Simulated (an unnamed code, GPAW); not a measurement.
# Cost against accuracy in the optics of MoI2O2 (model structure), part 2 of 2

How far do the settings move the optical read-outs of MoI2O2 (model structure)? The structure is a model built here, which may or may not match a known phase. The cell is first relaxed with the unnamed code.

GPAW 26.7.0; DFT, PBE, plane-wave PAW (GPAW data sets), scalar-relativistic, RPA, optical limit.

So far. Step 6 (Broadening, 0.3 eV): The strongest peak goes from 1.32 to 1.35 eV. Step 7 (Carrier damping, 0.4 eV): The strongest peak hardly moves (1.316 to 1.314 eV).

**8. Fewer bands**

Transitions reach only as high as the empty bands summed, and the bands left out also lower the static response.

File df.py:

```python
from gpaw.response.df import DielectricFunction

df = DielectricFunction('full.gpw', frequencies={'type': 'nonlinear', 'domega0': 0.03, 'omega2': 8},
                        ecut=80,
                        eta=0.2,
                        nbands=38,
                        truncation='2D',
                        rate=0.05,
                        txt='df.txt')
for direction in ['x']:
    df.get_polarizability(xc='RPA', direction=direction, filename=f'df_{direction}.csv')
```

Started as:

```console
> OMP_NUM_THREADS=1 python df.py
```

Numbers of over 12 decimals in the logs are rounded to 6 here.

The log of the run:

```text
Using integrator: PointIntegrator
NonLinearFrequencyDescriptor(from 0.000 to 73.623 eV, 511 points)
Nonperiodic BCs:  [False False  True]
Using integrator: PointIntegrator
NonLinearFrequencyDescriptor(from 0.000 to 73.623 eV, 511 points)
Nonperiodic BCs:  [False False  True]
Using integrator: PointIntegrator

Calculating chi0 body with:
    Ground state adapter containing:
    Number of spins: 1
    Number of kpoints: 324
    Number of irreducible kpoints: 55
    Number of completely occupied states: 18
    Number of partially occupied states: 23

[...]
Integral kind: spectral function wings

Calculating drude chi0 with:
    Number of frequency points:511
    Plasma frequency decay rate: 0.05 eV

    Ground state adapter containing:
    Number of spins: 1
    Number of kpoints: 324
    Number of irreducible kpoints: 55
    Number of completely occupied states: 18
    Number of partially occupied states: 23

Symmetries of q_c:
    Direct symmetries (Uq -> q): 16
    Indirect symmetries (TUq -> q): 0
In total 16 allowed symmetries.

55 groups of equivalent kpoints. 83.024691% reduction.

Integral kind: intraband
Plasma frequency:
[[1.32+0.j 0.  +0.j 0.  +0.j]
 [0.  +0.j 1.32+0.j 0.  +0.j]
 [0.  +0.j 0.  +0.j 0.  -0.j]]
```

Numbers from this step:

| Property | Result |
| --- | --- |
| strongest absorbance peak | 1.317 eV |
| peak absorbance | 14.97 % |

The runs together. The absorbance of the free sheet by photon energy; read off at these points:

```csv
photon energy (eV),base run (%),fewer bands (%)
1.0,5.36,5.34
1.3,14.9,14.9
2.0,5.42,5.44
3.0,3.33,3.31
4.0,3.73,3.70
5.0,3.42,3.41
6.0,4.66,-
7.0,5.35,-
8.0,9.47,-
9.0,11.2,-
9.2,11.6,-
10.0,10.1,-
11.0,8.34,-
12.0,6.57,-
13.0,7.29,-
14.0,8.75,-
15.0,9.72,-
16.0,8.10,-
17.0,7.33,-
18.0,6.79,-
```

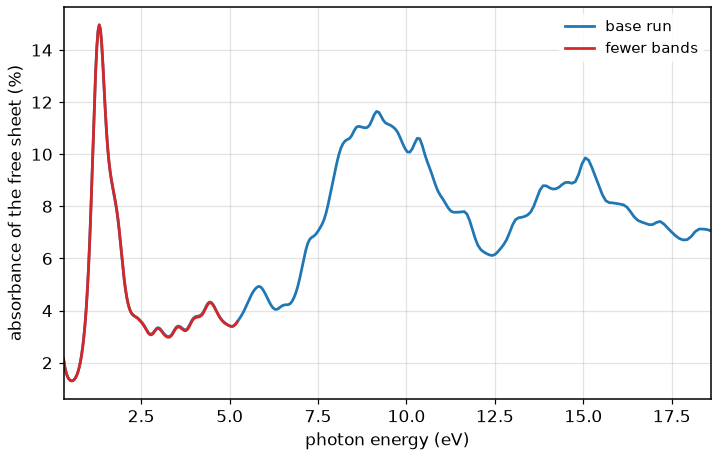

Absorbance of the free sheet against photon energy.

The strongest peak stays at 1.32 eV.

**9. Coarser mesh, 6×6×1**

The spectrum is a sum over the zone, so the mesh is the first thing to converge.

This step: DFT, PBE, plane-wave PAW (GPAW data sets), scalar-relativistic, bands at fixed density (GPAW 26.7.0).

File nscf.py:

```python
from ase.dft.bandgap import bandgap
from gpaw import GPAW, FermiDirac

calc = GPAW('gs.gpw').fixed_density(kpts={'size': (6, 6, 1), 'gamma': True}, nbands=80, convergence={'bands': 74},
                                    occupations=FermiDirac(0.05), txt='nscf.txt')
print('gap (eV)', bandgap(calc, output=None)[0])
print('direct gap (eV)', bandgap(calc, direct=True, output=None)[0])
print('top band over the Fermi level (eV)', min(calc.get_eigenvalues(kpt=k)[73] for k in range(len(calc.get_ibz_k_points()))) - calc.get_fermi_level())
calc.write('full.gpw', mode='all')
```

Started as:

```console
> OMP_NUM_THREADS=1 python nscf.py
```

The log of the run:

```text
Diagonalizing LCAO Hamiltonian
Converting LCAO to pw mode
convergence criteria:
- Maximum integral of absolute [eigenst]ate change: 4e-08 eV^2 / valence electron
maximum number of iterations: 150

SCF iterations
|iter     |      energy | eigst |  dens |
|iter:   1||             | +3.45 |       |
|iter:   2||             | +2.16 |       |
|iter:   3||             | +1.28 |       |
[...]
|iter:  18||             | -6.63 |       |
|iter:  19||             | -7.02 |       |
|iter:  20||             | -7.41c|       |
SCF steps: 20
  __  _  _
 | _ |_)|_||  |
 |__||  | ||/\| - 26.7.0

Versions:
  Python: 3.12.14
  ASE:    3.29.0
  Numpy:  2.5.5
  Scipy:  1.18.1
  Libxc:  7.0.0

Input parameters:
  mode=PW(ecut=450.000000),
  convergence={'bands': 74},
  gpts=array([ 20,  20, 105]),
  kpts=MonkhorstPack(size=(6, 6, 1), gamma=True),
  maxiter=150,
  nbands=80,
  occupations=Occupations(name='fermi-dirac', width=0.05, fixmagmom=False),
  parallel={},
  xc=XC(name='PBE')

--- standard output ---
gap (eV) 0.0
direct gap (eV) 0.0
top band over the Fermi level (eV) 18.744942
```

**10. Dielectric function on the coarser mesh, 6×6×1**

A change of the response mesh tests the sum over the zone.

This step: DFT, PBE, plane-wave PAW (GPAW data sets), scalar-relativistic, RPA, optical limit (GPAW 26.7.0).

df.py: that of step 8 with these lines changed.

```diff
@@ -5,3 +5,3 @@
                         eta=0.2,
-                        nbands=38,
+                        nbands=74,
                         truncation='2D',
```

Started as:

```console
> OMP_NUM_THREADS=1 python df.py
```

The log of the run:

```text
Using integrator: PointIntegrator
NonLinearFrequencyDescriptor(from 0.000 to 82.780 eV, 523 points)
Nonperiodic BCs:  [False False  True]
Using integrator: PointIntegrator
NonLinearFrequencyDescriptor(from 0.000 to 82.780 eV, 523 points)
Nonperiodic BCs:  [False False  True]
Using integrator: PointIntegrator

Calculating chi0 body with:
    Ground state adapter containing:
    Number of spins: 1
    Number of kpoints: 36
    Number of irreducible kpoints: 10
    Number of completely occupied states: 19
    Number of partially occupied states: 23

[...]
Integral kind: spectral function wings

Calculating drude chi0 with:
    Number of frequency points:523
    Plasma frequency decay rate: 0.05 eV

    Ground state adapter containing:
    Number of spins: 1
    Number of kpoints: 36
    Number of irreducible kpoints: 10
    Number of completely occupied states: 19
    Number of partially occupied states: 23

Symmetries of q_c:
    Direct symmetries (Uq -> q): 16
    Indirect symmetries (TUq -> q): 0
In total 16 allowed symmetries.

10 groups of equivalent kpoints. 72.222222% reduction.

Integral kind: intraband
Plasma frequency:
[[1.99+0.j 0.  +0.j 0.  +0.j]
 [0.  +0.j 1.99+0.j 0.  +0.j]
 [0.  +0.j 0.  +0.j 0.  +0.j]]
```

The sum runs over mesh points 0.28 Å⁻¹ apart with no interpolation, so peaks are partly noise of the mesh, and the Drude plasma energy, a sum over the Fermi surface, isn't converged.

The absorbance of the free sheet has structure finer than the step of the table below, so its rows give means over 1 eV, whole bins alone (the curve runs from 0.305 to 18.6 eV). Peaks (eV: height): base run 1.3: 15.0, 9.2: 11.6, 15.1: 9.86; dielectric function on the coarser mesh, 6×6×1 1.3: 24.0, 5.6: 5.99, 7.1: 9.30, 9.2: 11.4, 10.4: 15.3, 15.2: 11.5.

The runs together. Table of absorbance of the free sheet by photon energy; means over each step:

```csv
photon energy (eV),base run (%),"dielectric function on the coarser mesh, 6×6×1 (%)"
1,7.05,12.0
2,6.16,5.86
3,3.21,3.82
4,3.71,3.81
5,3.73,4.57
6,4.47,4.29
7,5.49,6.40
8,9.19,7.72
9,11.2,10.3
10,10.5,11.1
11,8.53,10.6
12,6.82,6.06
13,7.09,6.18
14,8.59,7.50
15,9.23,9.62
16,8.04,9.36
17,7.33,6.97
18,6.92,6.47
```

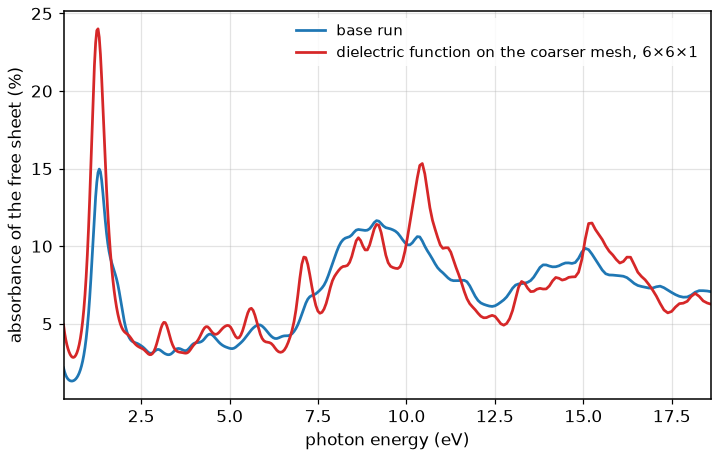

Absorbance of the free sheet against photon energy.

**11. Outcome**

```yaml
strongest_absorbance_peak: 1.32 eV
peak_absorbance: 15.0 %
```

In words: In the base run the highest peak of the absorbance, the carriers’ rise at the lowest energies apart, is 15.0 % of normally incident light, at 1.32 eV (E ∥ x, up to 19 eV). The carriers' damping of 0.05 eV is typed, not computed; it shapes the response at the lowest energies. The run has no spin polarisation; magnetic order or correlation, untested here, could change the spectrum. Spin-orbit coupling is left out although heavy atoms are present. The sum runs over mesh points, so small or evenly spaced maxima can still be ripples of the mesh. The curves end at 19 eV, about where the summed bands run out. GPAW gives the polarisability directly, with the Coulomb interaction cut off across the sheet. In this version of GPAW the matrix elements of the optical limit are incomplete, which can lower ε − 1 by up to a tenth where first-row anions or d states rule, and shift it by more in d metals. GPAW's carrier term has the form −ωp²/(ω + i·rate)², which damps like twice the rate and fails at low energy, so the curves leave the lowest energies out.

[Machine, clock and banner lines and Python warnings are left out of the logs.]

[Logs are printed without paths, hosts, clocks, repeated set-up lines and the standing remarks that a program may print on its own settings, such as how far it seeks lower states.]

[Hosts, paths, dates, database ids (printed as entryN), source tags and the programs' standing remarks are cut or masked in the printed files.]
